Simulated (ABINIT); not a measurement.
Related calculations, starting from CaO (Lime).

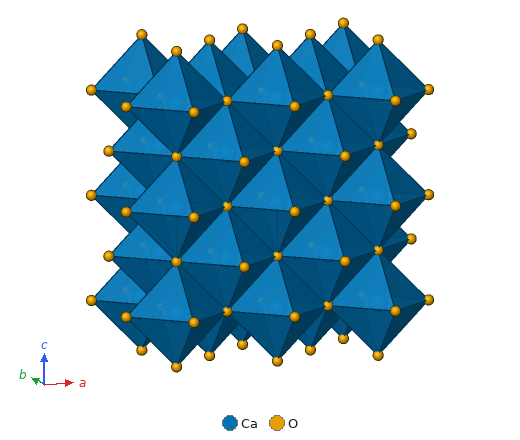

The structure (calcium blue, oxygen orange). 2×1×2 conventional cells are drawn. Some periodic images of atoms are drawn too.

```cif
data_structure
_symmetry_space_group_name_H-M 'P 1'
_symmetry_Int_Tables_number 1
_cell_length_a 3.4033
_cell_length_b 3.4033
_cell_length_c 3.4033
_cell_angle_alpha 60.000
_cell_angle_beta 60.000
_cell_angle_gamma 60.000
_cell_volume 27.87
loop_
_atom_site_label
_atom_site_type_symbol
_atom_site_fract_x
_atom_site_fract_y
_atom_site_fract_z
_atom_site_occupancy
Ca1 Ca 0.00000 0.00000 0.00000 1
O2 O 0.50000 0.50000 0.50000 1
```

The cell and positions come from the Crystallography Open Database and are kept as given unless a step says otherwise.

Binding of the lowest exciton below the direct gap on several meshes. The term is the screened Coulomb energy of one cell of the mesh. Program: ABINIT 10.8.3.

| run | mesh cell's Coulomb term (eV) | binding (eV) |
| --- | --- | --- |
| 12×12×12 | 0.2977 | 0.360 |
| 10×10×10 | 0.3572 | 0.407 |
| 6×6×6 | 0.5953 | 0.622 |

Q: Fit the values against the mesh cell's Coulomb term by a straight line and predict the withheld run, 8×8×8 (mesh cell's Coulomb term = 0.4465). How good is the prediction?

Least squares: the means are x = 0.4167 and y = 0.463 eV; Σ(x − x̄)(y − ȳ) = 0.04391 and Σ(x − x̄)² = 0.04962, so the slope is 0.8849.

binding: 0.094 +0.8849 x eV, with an r.m.s. residual of 0.002 eV. It predicts 0.489 eV; the run gave 0.485 eV, a miss of −0.004 eV, 2 % of the range of the series. The prediction is good.

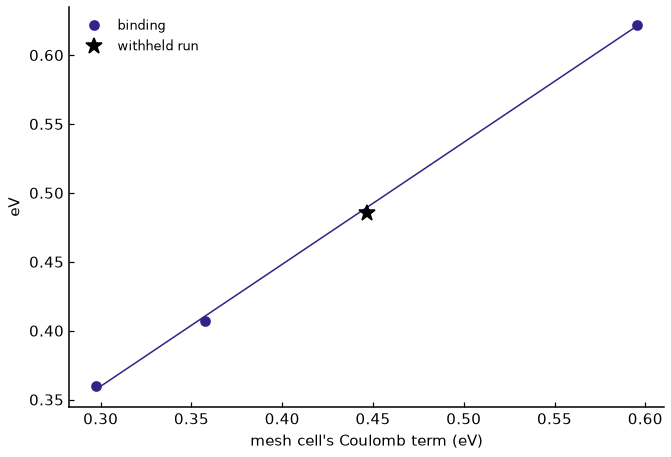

The fit and the withheld run.

The binding follows the mesh's own term while the mesh is too coarse to resolve the exciton, and levels off only beyond that, so no converged binding can be read from this line.

Limits: not at the basis limit.

Measured cost of this study's runs, whether or not they are used above (ABINIT, PBE, CaO, 2 atoms, cutoff 36 Ha), all on 4 MPI ranks of Arm Neoverse V2, shared host:

| run | k-mesh | bands | empty bands | screening cutoff | wall time |
| --- | --- | --- | --- | --- | --- |
| SCF | 8×8×8 | – | – | – | 7.4 s |
| states at fixed density | 6×6×6 | 79 | – | – | 24 s |
| BSE | 6×6×6 | 9 | 1 | 3 Ha | 4.5 s |
| states at fixed density | 8×8×8 | 20 | – | – | 5.1 s |
| BSE | 8×8×8 | 9 | 1 | 3 Ha | 18 s |
| states at fixed density | 10×10×10 | 20 | – | – | 6.9 s |
| BSE | 10×10×10 | 9 | 1 | 3 Ha | 78 s |
| states at fixed density | 12×12×12 | 20 | – | – | 9.7 s |
| BSE | 12×12×12 | 9 | 1 | 3 Ha | 4.7 min |

Each time is that of one step. Some steps read the files of earlier runs, which need not all be listed here.

[Paths, hosts, dates, memory and timing lines, banners, echoed tables and standing remarks are left out of the program output.]

[Logs are printed without paths, hosts, clocks, repeated set-up lines and the standing remarks that a program may print on its own settings, such as how far it seeks lower states.]

[Runs of the session that timed out or met a known fault of the program may be left out.]

[Hosts, paths, dates, database ids (printed as entryN), source tags and the programs' standing remarks are cut or masked in the printed files.]

[G0W0 gaps are taken among the corrected bands and points alone; a level outside them can change the order at an edge.]

[Where the unnamed code stands beside ABINIT at settings called matched, ABINIT's density can come from a denser mesh and the files from another edition; pairs whose starting gaps differed by over 0.03 eV were left out, so agreement reads better than it is.]
